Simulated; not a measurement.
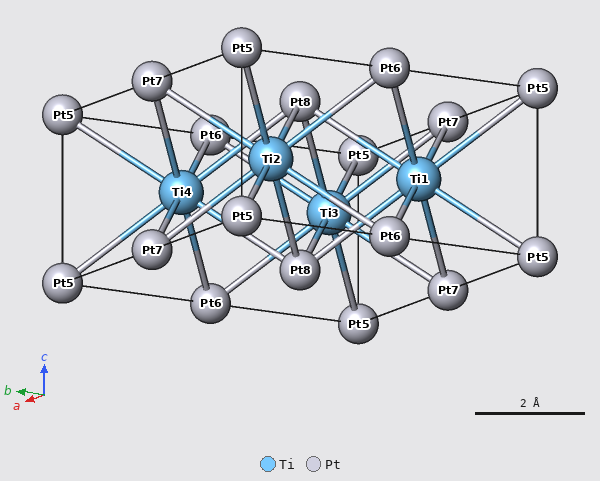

*The structure (ball-and-stick view of the cell of the calculation, seen at an oblique angle; atoms are numbered from 1 in the order of the input). An atom can appear more than once, as a periodic image.*

Near neighbours in the periodic cell (some may lie outside the picture): Ti has 8 Pt at 2.75 Å; Pt has 8 Ti at 2.75 Å.

# TiPt: single-point calculation

TiPt (8 atoms in the cell), computed with DFT PBE, scalar-relativistic, plane waves, PAW, no spin polarisation.

The structure derives from an entry of the Crystallography Open Database. It belongs to a series of runs on one base structure; here: the host in the larger cell, on the changed cell's mesh. Figures and captions count atoms from 1; the log counts them from 0 in places.

Input file
```yaml
crystal:
  lattice:
    - [6.3592822301, 0.0, 0.0]
    - [0.0, 6.3592822301, 0.0]
    - [0.0, 0.0, 3.179641115]
  atoms:
    - { symbol: Ti, position: [0.25, 0.25, 0.5] }
    - { symbol: Ti, position: [0.25, 0.75, 0.5] }
    - { symbol: Ti, position: [0.75, 0.25, 0.5] }
    - { symbol: Ti, position: [0.75, 0.75, 0.5] }
    - { symbol: Pt, position: [0.0, 0.0, 0.0] }
    - { symbol: Pt, position: [0.0, 0.5, 0.0] }
    - { symbol: Pt, position: [0.5, 0.0, 0.0] }
    - { symbol: Pt, position: [0.5, 0.5, 0.0] }
basis:
  ecutwfc: 420
kpoints:
  mp_grid: { grid: [6, 6, 8] }
hamiltonian:
  xc: pbe
scf:
  occupations: { method: gaussian, width: 0.1 }
output:
  forces: true
  stress: true
  eigenvalues: true
```

Launched with:
```bash
dft run input.yaml --threads 2 --pin off --max-ram 5120MiB --backend cpu --events-out ev --progress --plain --runs-dir out
```

Output
```
Engine: dft, x86_64-unknown-linux-gnu
Pseudopotentials: kind: paw
Pseudopotential: Ti, paw, valence charge 12, recommended cutoff 420 eV (normal), Ti.paw
Pseudopotential: Pt, paw, valence charge 18, recommended cutoff 420 eV (normal), Pt.paw
Functional definition: PBE
  parameter kappa = 0.804
  parameter beta = 0.06672455060314922
  exchange = pbe_x(kappa = kappa, mu = beta*pi^2/3)
  correlation = pbe_c(beta = beta)
Crystal: 8 atoms, lattice volume = 128.586 Å³
Basis set: ecut = 420 eV, 2463 PW (Γ), exchange–correlation on 90×90×48 points (8 copies of the dense FFT grid, shifted against one another)
Bands: 72, of which v1, the nominal top of the filled ones, is band 60 counted from 1 (59 counted from 0)
Symmetry: 64 space group operations
Space group: Pm-3m (ITA 221), of the structure as read, at distance tolerance 5.0e-5 Å
k-points: 50 of 288
Non-local potential: Ti, projectors of the file, l = 0: 3, l = 1: 2, l = 2: 3, l = 3: 1
Non-local potential: Pt, projectors of the file, l = 0: 3, l = 1: 2, l = 2: 2, l = 3: 1
PAW form: soft (Blöchl's): semilocal exchange-correlation on the pseudo side does not see the compensation charge
PAW one-centre angular grid: Ti, 590 points (default); XC on 64 Gauss nodes
PAW one-centre angular grid: Pt, 590 points (default); XC on 64 Gauss nodes
Initial density: superposition of atomic densities (neutral atoms: chi_scale 0, normalization atom), corrected by the library's trained network
Initial wavefunctions: pseudopotential atomic-orbital guess
Functional: x = pbe(κ = 0.804, μ = 0.2195149727645171), c = pbe(β = 0.06672455060314922)
SCF iter   1: F=—  HF=-60097.023174 eV  |F-HF|=—  |Δ(HF+E_count)|=         —  Δρ=4.14e-3  dr2=1.70e-2  ethr=1.77e-3  ⟨swp⟩=4.2  Hψ=10352  notcnv=0
preconditioner: auto → Kerker (q_TF=auto, 2.697 Å⁻¹)  [metal: Δε(μ)=0.013 eV  Ē_g=4.509 eV  σ=0.100 eV  W_gap=0.07  n_scr=38 (ndim 8)  ℏωp=24.5 eV  f_vac=0.000  D(μ)=10.77/eV (n_scr^D=118)]
SCF iter   2: F=—  HF=-60097.023727 eV  |F-HF|=—  |Δ(HF+E_count)|=   5.53e-4  Δρ=2.04e-3  dr2=3.91e-3  ethr=1.42e-5  ⟨swp⟩=2.0  Hψ=5528  notcnv=0  defer=1
SCF iter   3: F=—  HF=-60097.023161 eV  |F-HF|=—  |Δ(HF+E_count)|=   5.66e-4  Δρ=3.61e-4  dr2=1.16e-4  ethr=3.26e-6  ⟨swp⟩=2.0  Hψ=4794  notcnv=0  defer=1
SCF iter   4: F=—  HF=-60097.023166 eV  |F-HF|=—  |Δ(HF+E_count)|=   5.00e-6  Δρ=7.78e-5  dr2=5.37e-6  ethr=9.69e-8  ⟨swp⟩=2.1  Hψ=4679  notcnv=0  defer=1
SCF iter   5: F=—  HF=-60097.023143 eV  |F-HF|=—  |Δ(HF+E_count)|=   2.23e-5  Δρ=2.12e-5  dr2=3.41e-7  ethr=4.47e-9  ⟨swp⟩=2.0  Hψ=4209  notcnv=0  defer=1
SCF iter   6: F=-60097.023144 eV  HF=-60097.023144 eV  |F-HF|=3.30e-9  |Δ(HF+E_count)|=   1.26e-7  Δρ=3.82e-6  dr2=1.47e-8  ethr=8.33e-11  ⟨swp⟩=6.8  Hψ=11783  notcnv=0
SCF 1 converged in 6 iterations: F = -60097.023144 eV  dr2 = 1.47e-8
  greatest PAW one-centre occupation: 1.000 electrons in one spin orbital (limit 2), on the Pt atom at site 7 (counted from 0), in its partial waves of l = 0
```

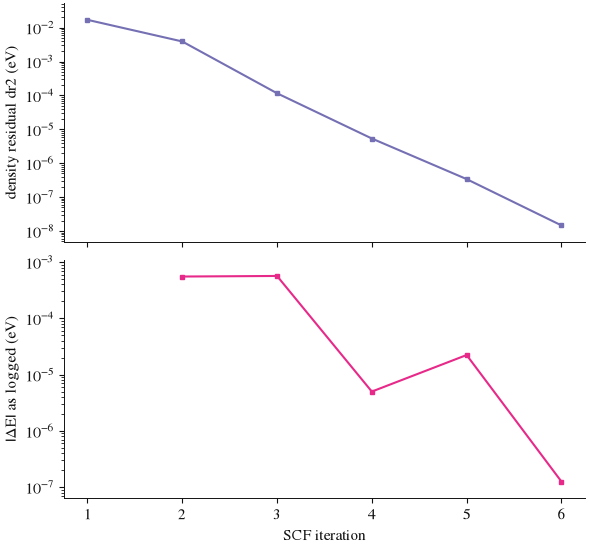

*Convergence of the self-consistent field: density residual dr2 and size of the energy change against the SCF iteration.*

The residual falls at every step.

```
SCF converged after 6 iterations
Free energy (F): -60097.023144 eV
Harris-Foulkes:  -60097.023144 eV  (|F-HF|=3.30e-9)
Internal energy: -60096.968717 eV  (E = F + TS)
E sigma→0 (E₀):  -60096.995930 eV
Entropy (-TS):   -0.054427 eV (-6.803 meV/atom)
Fermi energy:    18.636087 eV
--- Per-component energies (eV) ---
  E_band       = -1302.697783
  E_kinetic    = 3640.239949
  E_local      = -9675.453415  (includes V_loc(G=0)·N_el)
  E_nonlocal   = 823.139798
  E_hartree    = 3725.790143
  E_xc         = -1441.705286
  E_vxc        = -1705.234676  (∫ρ·V_xc dr)
  E_paw        = -42004.247758  (= ΣΔE_a)
  E_vpaw       = -1836.972701  (= ΣTr[D̂ρ^β])
  E_aug_tail   = 0.001237  (compensation charges beyond the density's cutoff)
  E_ewald      = -15164.733384
  E_smearing   = -0.054427  (= −TS)
  E_closure    = 0.000000  (closes the sum)
  Σ components = -60097.023144   (vs F -60097.023144, Δ=0.00e0)
--- Forces (eV/Å), atoms counted from 1 ---
  atom   1  Ti     0.00000000     0.00000000     0.00000000
  atom   2  Ti     0.00000000     0.00000000     0.00000000
  atom   3  Ti     0.00000000     0.00000000     0.00000000
  atom   4  Ti     0.00000000     0.00000000     0.00000000
  atom   5  Pt     0.00000000    -0.00000000    -0.00000000
  atom   6  Pt     0.00000000    -0.00000000     0.00000000
  atom   7  Pt     0.00000000    -0.00000000    -0.00000000
  atom   8  Pt     0.00000000    -0.00000000    -0.00000000
  max |Σ_I F_I| component: 9.03e-26 eV/Å
--- Stress (GPa, compression-positive) ---
       -0.137844      -0.000000      -0.000000
       -0.000000      -0.137844       0.000000
        0.000000       0.000000       0.248358
  P = ⅓ Tr σ = -0.0091 GPa (-0.091 kbar)
--- Band table (eV; the first three rows and the last of 50) ---
  k-point 0: bands = ["-80.1853", "-80.1840", "-80.1840", "-80.1827", "-38.9888", "-38.9795", "-38.9795", "-38.9614", "-34.4291", "-34.4291", "-34.4255", "-34.4255", "-34.3807", "-34.3807", "-34.3801", "-34.3759", "-34.3759", "-34.3753", "-34.3753", "-34.3710", "-15.3197", "-15.3197", "-15.2857", "-15.2857", "-15.1525", "-15.1525", "-15.1462", "-15.1462", "-15.1436", "-15.1374", "-15.1374", "-15.1206", "9.9451", "12.5772", "12.5772", "12.7329", "12.8019", "12.9838", "12.9857", "13.9955", "13.9955", "14.4241", "14.4241", "14.7944", "14.7944", "15.2233", "15.2233", "15.2237", "15.2237", "15.6274", "15.6281", "15.6281", "16.1842", "16.1842", "17.1292", "17.5936", "17.5936", "17.7577", "17.9088", "17.9088", "18.6607", "18.6607", "18.7791", "18.7791", "18.7830", "18.7830", "19.2550", "19.2612", "19.6554", "19.9713", "19.9713", "20.7675"]
  k-point 1: bands = ["-80.1851", "-80.1838", "-80.1838", "-80.1825", "-38.9875", "-38.9769", "-38.9769", "-38.9594", "-34.4282", "-34.4282", "-34.4261", "-34.4261", "-34.3867", "-34.3831", "-34.3831", "-34.3800", "-34.3800", "-34.3785", "-34.3753", "-34.3753", "-15.3147", "-15.3147", "-15.2853", "-15.2853", "-15.1684", "-15.1580", "-15.1580", "-15.1516", "-15.1516", "-15.1438", "-15.1438", "-15.1433", "10.2400", "12.7230", "12.7230", "12.9529", "13.0829", "13.0992", "13.1754", "14.1147", "14.1147", "14.1762", "14.1762", "14.3388", "14.3388", "15.0868", "15.0868", "15.5651", "15.5651", "15.6977", "15.7796", "15.7796", "15.8495", "15.8495", "17.1388", "17.7636", "17.7636", "17.7924", "17.9737", "17.9737", "18.1367", "18.1367", "19.0404", "19.0572", "19.0572", "19.2606", "19.2606", "19.3276", "19.7895", "20.1499", "20.1499", "20.4024"]
  k-point 2: bands = ["-80.1847", "-80.1833", "-80.1833", "-80.1820", "-38.9842", "-38.9705", "-38.9705", "-38.9546", "-34.4273", "-34.4273", "-34.4261", "-34.4261", "-34.4026", "-34.4019", "-34.4019", "-34.3968", "-34.3784", "-34.3784", "-34.3738", "-34.3738", "-15.3027", "-15.3027", "-15.2844", "-15.2844", "-15.2278", "-15.2075", "-15.2075", "-15.1978", "-15.1494", "-15.1494", "-15.1379", "-15.1379", "11.0482", "12.8486", "12.8486", "13.3264", "13.4126", "13.4632", "13.4632", "13.6815", "14.0759", "14.1403", "14.1403", "14.7892", "14.7892", "14.7952", "14.7952", "15.1008", "15.1008", "15.4184", "15.4184", "15.8809", "16.8253", "16.8253", "17.1621", "17.3687", "17.3687", "17.6065", "17.6065", "17.8418", "18.4922", "18.7570", "18.7570", "19.3551", "19.4401", "19.4401", "19.6061", "19.6061", "20.1272", "20.1272", "20.1578", "20.4257"]
  k-point 49: bands = ["-80.1827", "-80.1827", "-80.1827", "-80.1827", "-38.9625", "-38.9625", "-38.9625", "-38.9625", "-34.4260", "-34.4260", "-34.4260", "-34.4260", "-34.4005", "-34.4005", "-34.4005", "-34.4005", "-34.3996", "-34.3996", "-34.3996", "-34.3996", "-15.2847", "-15.2847", "-15.2847", "-15.2847", "-15.2148", "-15.2148", "-15.2148", "-15.2148", "-15.2083", "-15.2083", "-15.2083", "-15.2083", "13.5770", "13.5770", "13.5770", "13.5770", "13.9507", "13.9507", "13.9507", "13.9507", "14.2705", "14.2705", "14.2705", "14.2705", "14.6289", "14.6289", "14.6289", "14.6289", "14.7078", "14.7078", "14.7078", "14.7078", "16.9644", "16.9644", "16.9644", "16.9644", "17.6165", "17.6165", "17.6165", "17.6165", "18.7496", "18.7496", "18.7496", "18.7496", "19.4841", "19.4841", "19.4841", "19.4841", "20.5604", "20.5604", "20.5604", "20.5604"]
```

Results in brief

| quantity | value |
| --- | --- |
| outcome | converged |
| space group (tolerance 0.01 Å) | Pm-3m (221) |
| electrons treated | 120 |
| free energy | −60097.0231 eV |
| Fermi energy | 18.636 eV |
| gap on the k-point mesh | none (metallic) |
| pressure | −0.01 GPa |
| largest force (length of the vector) | under 0.001 eV/Å |
| hardware | 2 threads of Intel Xeon (Sapphire Rapids), 16 GiB of memory available, shared host |
| wall time | 6.8 s (CPU time 13 s) |
| peak memory | 0.71 GiB |

Notes

Spin–orbit coupling is left out, which matters for Pt.
